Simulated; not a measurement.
# BFH₄O₂Si: one molecule under many settings

Aim: run BFH₄O₂Si under a spread of inputs, and see what each costs and gives.

Method: the settings change from run to run; program: unnamed code, Gaussian basis.

### Step 1. The geometry

The geometry comes from an earlier relaxation with PBE0-D4 in a triple-zeta def2 set; it is a stationary point, not always the lowest conformer.

9 atoms, charge 0, spin multiplicity 1.

Atoms are counted from 1 here; the program's logs count them from 0.

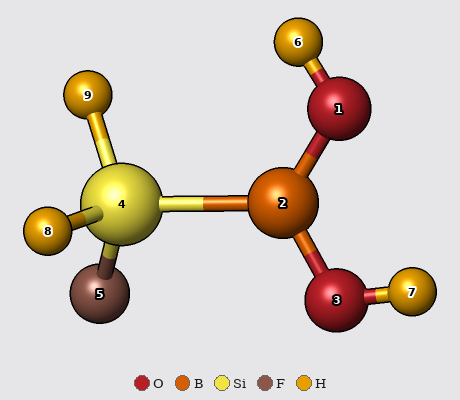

The structure; oxygen red, boron orange, silicon yellow, fluorine brown, hydrogen amber; atoms are numbered from 1 in the order of the file.

### Step 2. wB97X/def2-SVPD

Options: finite nuclei, high accuracy.

Contents of in.yaml:

```yaml
crystal:
  periodic: [false, false, false]
  atoms:
    - {symbol: O, position_ang: [0.035119, 0.532336, 1.736887]}
    - {symbol: B, position_ang: [0.451310, 0.375189, 0.445140]}
    - {symbol: O, position_ang: [1.639791, 0.914828, 0.083791]}
    - {symbol: Si, position_ang: [-0.605322, -0.663946, -0.951036]}
    - {symbol: F, position_ang: [-0.537152, 0.055739, -2.383962]}
    - {symbol: H, position_ang: [-0.829402, 0.163891, 1.927139]}
    - {symbol: H, position_ang: [2.071204, 1.383172, 0.808206]}
    - {symbol: H, position_ang: [-0.093416, -2.051195, -1.117267]}
    - {symbol: H, position_ang: [-2.043732, -0.756214, -0.565999]}
basis:
  gaussian: {orbitals: def2-SVPD, nuclear_model: gaussian}
hamiltonian: {xc: {name: wB97X}}
accuracy: high
```

Run with:

```sh
$ dft run in.yaml --threads 2 --pin off --events-out ev --progress --plain --max-ram 4352MiB
```

Standard output:

```text
Functional definition: wB97X
  name "wB97X"
  cite "Chai & Head-Gordon, J. Chem. Phys. 128, 084106 (2008) doi:10.1063/1.2834918"
  cite "Becke, J. Chem. Phys. 107, 8554 (1997) doi:10.1063/1.475007"
  parameter omega = 0.3/bohr
  parameter cx = 0.157706
  parameter cx1 = 0.726479
  parameter cx2 = 1.04760
  parameter cx3 = -5.70635
  parameter cx4 = 13.2794
  parameter css1 = -4.33879
  parameter css2 = 18.2308
  parameter css3 = -31.7430
  parameter css4 = 17.2901
  parameter cos1 = 2.37031
  parameter cos2 = -11.3995
  parameter cos3 = 6.58405
  parameter cos4 = -3.78132
  # The coefficients of nought are those of the uniform gas.
  exchange = spin_sum(e_x_unif_sr(omega)*poly(b97_u_x, 1 - cx, cx1, cx2, cx3, cx4)) + cx*exact_x_sr(omega)
      + exact_x_lr(omega)
  correlation = spin_sum(e_c_pw_same_spin*poly(b97_u_same, 1, css1, css2, css3, css4))
      + integral(e_c_pw_opposite_spin*poly(b97_u_opposite, 1, cos1, cos2, cos3, cos4))
2867 factors; integrals over basis functions are off by at most 3.7e-9 eV
569 factors; integrals over basis functions are off by at most 2.2e-9 eV
mean field evaluation 1: about -15417.4067 eV, gradient 6.4e1 eV
mean field evaluation 2: about -15416.5843 eV, gradient 7.1e1 eV
mean field evaluation 4: about -15424.5099 eV, gradient 1.8e0 eV
mean field evaluation 8: about -15424.6062 eV, gradient 9.6e-2 eV
mean field evaluation 16: about -15424.6063 eV, gradient 4.5e-5 eV
mean field -15424.60627136 eV, -566.8438252990 hartree, gradient 4.1e-8 eV, S^2 0.000000; 0 other end points of the search recorded, 0 dependent functions left out
reference -15424.60626686 eV, -566.8438251335 hartree; 24, 24 occupied and 121, 121 virtual orbitals, 2867 factors
Total energy: -15424.60626686 eV, -566.8438251335 hartree
```

It took 25 s on 2 threads of Intel Xeon Platinum 8259CL at 2.50GHz, shared host; peak memory 1 GiB.

### Step 3. r2SCAN0/aug-cc-pVTZ

Options: D3(BJ) dispersion.

in.yaml: that of step 2 with these lines changed.

```diff
@@ -13,4 +13,4 @@
 basis:
-  gaussian: {orbitals: def2-SVPD, nuclear_model: gaussian}
-hamiltonian: {xc: {name: wB97X}}
-accuracy: high
+  gaussian: {orbitals: aug-cc-pVTZ}
+hamiltonian: {xc: {name: r2SCAN0}, dispersion: d3bj}
+output: {forces: true}
```

Same command.

Standard output (excerpt; [...] marks lines left out):

```text
Warning: the engine holds no damping parameters fitted to this dispersion correction and functional, so the run takes those fitted to r2scan0 beside the three-body term, which d3bj leaves out (hamiltonian.dispersion, under Limitations)
Functional definition: r2SCAN0
  name "r2SCAN0"
  cite "Bursch, Neugebauer, Ehlert & Grimme, J. Chem. Phys. 156, 134105 (2022) doi:10.1063/5.0086040"
  cite "Furness, Kaplan, Ning, Perdew & Sun, J. Phys. Chem. Lett. 11, 8208 (2020) doi:10.1021/acs.jpclett.0c02405"
  cite "Furness, Kaplan, Ning, Perdew & Sun, J. Phys. Chem. Lett. 11, 9248 (2020) doi:10.1021/acs.jpclett.0c03077"
  parent r2scan
[...]
1494 factors; their error is unknown
[...]
mean field -15432.28702123 eV, -567.1260876503 hartree, gradient 4.7e-5 eV, S^2 0.000000; 0 other end points of the search recorded, 0 dependent functions left out
[...]
reference -15432.28703722 eV, -567.1260882380 hartree; 24, 24 occupied and 302, 302 virtual orbitals, 1494 factors
Total energy: -15432.33633241 eV, -567.1278998029 hartree
Atom 0 at     0.035119     0.532336     1.736887 Å, force    -0.230730    -0.140273    -0.096817 eV/Å
Atom 1 at     0.451310     0.375189     0.445140 Å, force     0.066165     0.057973     0.068520 eV/Å
Atom 2 at     1.639791     0.914828     0.083791 Å, force    -0.001648     0.094034     0.292259 eV/Å
Atom 3 at    -0.605322    -0.663946    -0.951036 Å, force    -0.042994    -0.062873     0.021089 eV/Å
Atom 4 at    -0.537152     0.055739    -2.383962 Å, force     0.006266    -0.011257     0.028971 eV/Å
Atom 5 at    -0.829402     0.163891     1.927139 Å, force     0.288966     0.124450    -0.057504 eV/Å
Atom 6 at     2.071204     1.383172     0.808206 Å, force    -0.139777    -0.151983    -0.237816 eV/Å
Atom 7 at    -0.093416    -2.051195    -1.117267 Å, force    -0.029860     0.083928     0.006497 eV/Å
Atom 8 at    -2.043732    -0.756214    -0.565999 Å, force     0.083613     0.006000    -0.025198 eV/Å
Dipole moment:    -0.111537    -0.054273     0.544526 e Å
```

It took 17 s on 2 threads of Intel Xeon Platinum 8259CL at 2.50GHz, shared host; peak memory 1.2 GiB.

Largest force 0.320 eV/Å, dipole 2.68 D.

### Step 4. r2SCAN50/pcseg-2

Options: multiplicity 3, D3(BJ) with three-body dispersion, high accuracy.

in.yaml: that of step 3 with these lines changed.

```diff
@@ -13,4 +13,6 @@
 basis:
-  gaussian: {orbitals: aug-cc-pVTZ}
-hamiltonian: {xc: {name: r2SCAN0}, dispersion: d3bj}
+  gaussian: {orbitals: pcseg-2}
+magnetization: {spin_polarized: true, initial_magnetization: 2}
+hamiltonian: {xc: {name: r2SCAN50}, dispersion: d3bjatm}
+accuracy: high
 output: {forces: true}
```

Same command.

Standard output (excerpt; [...] marks lines left out):

```text
Functional definition: r2SCAN50
  name "r2SCAN50"
  cite "Bursch, Neugebauer, Ehlert & Grimme, J. Chem. Phys. 156, 134105 (2022) doi:10.1063/5.0086040"
  cite "Furness, Kaplan, Ning, Perdew & Sun, J. Phys. Chem. Lett. 11, 8208 (2020) doi:10.1021/acs.jpclett.0c02405"
  cite "Furness, Kaplan, Ning, Perdew & Sun, J. Phys. Chem. Lett. 11, 9248 (2020) doi:10.1021/acs.jpclett.0c03077"
  parent r2scan
[...]
3806 factors; integrals over basis functions are off by at most 1.8e-8 eV
[...]
mean field -15426.00279128 eV, -566.8951464595 hartree, gradient 8.3e-8 eV, S^2 2.007349; 0 other end points of the search recorded, 0 dependent functions left out
[...]
reference -15426.00279386 eV, -566.8951465540 hartree; 25, 23 occupied and 185, 187 virtual orbitals, 3806 factors
Total energy: -15426.05741720 eV, -566.8971539249 hartree
Atom 0 at     0.035119     0.532336     1.736887 Å, force    -1.769792    -0.639088    -0.068267 eV/Å
Atom 1 at     0.451310     0.375189     0.445140 Å, force     1.080807     1.120654     1.204737 eV/Å
Atom 2 at     1.639791     0.914828     0.083791 Å, force     0.494468     0.020564    -0.246029 eV/Å
Atom 3 at    -0.605322    -0.663946    -0.951036 Å, force    -1.008876    -0.280993    -1.308705 eV/Å
Atom 4 at    -0.537152     0.055739    -2.383962 Å, force     0.242178    -0.680385     0.917445 eV/Å
Atom 5 at    -0.829402     0.163891     1.927139 Å, force     0.594693     0.306351     0.153472 eV/Å
Atom 6 at     2.071204     1.383172     0.808206 Å, force    -0.485024    -0.551888    -0.674317 eV/Å
Atom 7 at    -0.093416    -2.051195    -1.117267 Å, force     0.355293     0.362284    -0.493292 eV/Å
Atom 8 at    -2.043732    -0.756214    -0.565999 Å, force     0.496253     0.342500     0.514955 eV/Å
Dipole moment:    -0.218197    -0.193018     0.480547 e Å
```

It took 54 s on 2 threads of Intel Xeon Platinum 8259CL at 2.50GHz, shared host; peak memory 1.6 GiB.

Largest force 1.969 eV/Å, dipole 2.70 D, ⟨S²⟩ 2.007.

### Step 5. PBE-QIDH/aug-cc-pVDZ

in.yaml: that of step 4 with these lines changed.

```diff
@@ -13,6 +13,4 @@
 basis:
-  gaussian: {orbitals: pcseg-2}
-magnetization: {spin_polarized: true, initial_magnetization: 2}
-hamiltonian: {xc: {name: r2SCAN50}, dispersion: d3bjatm}
-accuracy: high
+  gaussian: {orbitals: aug-cc-pVDZ}
+hamiltonian: {xc: {name: PBE-QIDH}}
 output: {forces: true}
```

Launched as before.

Standard output (excerpt; [...] marks lines left out):

```text
Functional definition: PBE-QIDH
  name "PBE-QIDH"
  cite "Brémond, Sancho-García, Pérez-Jiménez & Adamo, J. Chem. Phys. 141, 031101 (2014) doi:10.1063/1.4890314"
  cite "Perdew, Burke & Ernzerhof, Phys. Rev. Lett. 77, 3865 (1996) doi:10.1103/PhysRevLett.77.3865"
[...]
1489 factors; integrals over basis functions are off by at most 6.4e-4 eV
[...]
mean field -15411.04212093 eV, -566.3453519647 hartree, gradient 4.0e-6 eV, S^2 0.000000; 0 other end points of the search recorded, 0 dependent functions left out
9 core orbitals not correlated: weight in the atoms' cores, before any rotation towards them, 1.000 or more for the frozen orbitals, at most 0.000 for the correlated occupied ones
reference -15411.04214022 eV, -566.3453526734 hartree; 15, 15 occupied and 131, 131 virtual orbitals, 1489 factors
second order -24.13796213 eV of doubles, -0.00000000 eV of singles
[...]
Total energy: -15419.08812759 eV, -566.6410372557 hartree
Atom 0 at     0.035119     0.532336     1.736887 Å, force    -0.162926    -0.001129     0.281042 eV/Å
Atom 1 at     0.451310     0.375189     0.445140 Å, force    -0.172666    -0.132521    -0.170007 eV/Å
Atom 2 at     1.639791     0.914828     0.083791 Å, force     0.312429     0.171526     0.008253 eV/Å
Atom 3 at    -0.605322    -0.663946    -0.951036 Å, force    -0.041266    -0.595623     1.248535 eV/Å
Atom 4 at    -0.537152     0.055739    -2.383962 Å, force     0.062102     0.620780    -1.226849 eV/Å
Atom 5 at    -0.829402     0.163891     1.927139 Å, force     0.111961     0.041945    -0.047582 eV/Å
Atom 6 at     2.071204     1.383172     0.808206 Å, force    -0.086844    -0.074625    -0.084484 eV/Å
Atom 7 at    -0.093416    -2.051195    -1.117267 Å, force     0.026265    -0.038238    -0.015933 eV/Å
Atom 8 at    -2.043732    -0.756214    -0.565999 Å, force    -0.049055     0.007885     0.007025 eV/Å
Dipole moment:    -0.114465    -0.061260     0.554785 e Å
```

It took 14 s on 2 threads of Intel Xeon Platinum 8259CL at 2.50GHz, shared host; peak memory 0.58 GiB.

Largest force 1.384 eV/Å, dipole 2.74 D.

### Step 6. B2PLYP/def2-mTZVP

Options: a point charge of 1.00 e beside it, relativity set to scalar, the search for lower states set to off.

in.yaml: that of step 5 with these lines changed.

```diff
@@ -13,4 +13,5 @@
 basis:
-  gaussian: {orbitals: aug-cc-pVDZ}
-hamiltonian: {xc: {name: PBE-QIDH}}
+  gaussian: {orbitals: def2-mTZVP, point_charges: [{charge: 1.00, position_ang: [6.293, -0.103, -0.940]}]}
+hamiltonian: {xc: {name: B2PLYP}, pseudopotentials: {relativity: scalar}}
+scf: {lower_state_search: off}
 output: {forces: true}
```

Launched as before.

Standard output (excerpt; [...] marks lines left out):

```text
Functional definition: B2PLYP
  name "B2PLYP"
  cite "Grimme, J. Chem. Phys. 124, 034108 (2006) doi:10.1063/1.2148954"
  cite "Becke, Phys. Rev. A 38, 3098 (1988) doi:10.1103/PhysRevA.38.3098"
  cite "Lee, Yang & Parr, Phys. Rev. B 37, 785 (1988) doi:10.1103/PhysRevB.37.785"
[...]
1072 factors; integrals over basis functions are off by at most 9.8e-4 eV
[...]
mean field -15440.80168891 eV, -567.4389959163 hartree, gradient 2.9e-6 eV, S^2 0.000000; 0 other end points of the search recorded, 0 dependent functions left out
9 core orbitals not correlated: weight in the atoms' cores, before any rotation towards them, 1.000 or more for the frozen orbitals, at most 0.000 for the correlated occupied ones
reference -15440.80184780 eV, -567.4390017551 hartree; 15, 15 occupied and 96, 96 virtual orbitals, 1072 factors
second order -25.06110685 eV of doubles, -0.00000000 eV of singles
[...]
Atom 0 at     0.035119     0.532336     1.736887 Å, force     0.397358     0.143157    -0.071823 eV/Å
Atom 1 at     0.451310     0.375189     0.445140 Å, force    -0.692741    -0.333581    -0.002444 eV/Å
Atom 2 at     1.639791     0.914828     0.083791 Å, force     0.723089     0.060517    -0.371051 eV/Å
Atom 3 at    -0.605322    -0.663946    -0.951036 Å, force    -0.423435    -0.397570     0.354298 eV/Å
Atom 4 at    -0.537152     0.055739    -2.383962 Å, force     0.145253     0.213683    -0.366933 eV/Å
Atom 5 at    -0.829402     0.163891     1.927139 Å, force    -0.349243    -0.107978     0.147597 eV/Å
Atom 6 at     2.071204     1.383172     0.808206 Å, force    -0.002232     0.248500     0.321032 eV/Å
Atom 7 at    -0.093416    -2.051195    -1.117267 Å, force     0.028377     0.145854     0.025332 eV/Å
Atom 8 at    -2.043732    -0.756214    -0.565999 Å, force     0.229927     0.027230    -0.003717 eV/Å
Dipole moment:    -0.283601    -0.077858     0.600710 e Å
Checks for a lower state left out: starts, cluster_reference, orbital_swaps, neighbouring_geometries, increment
```

Wall time 8.5 s (2 threads of Intel Xeon Platinum 8259CL at 2.50GHz, shared host).

Largest force 0.815 eV/Å, dipole 3.21 D.

(Continued in part 2 of 2.)
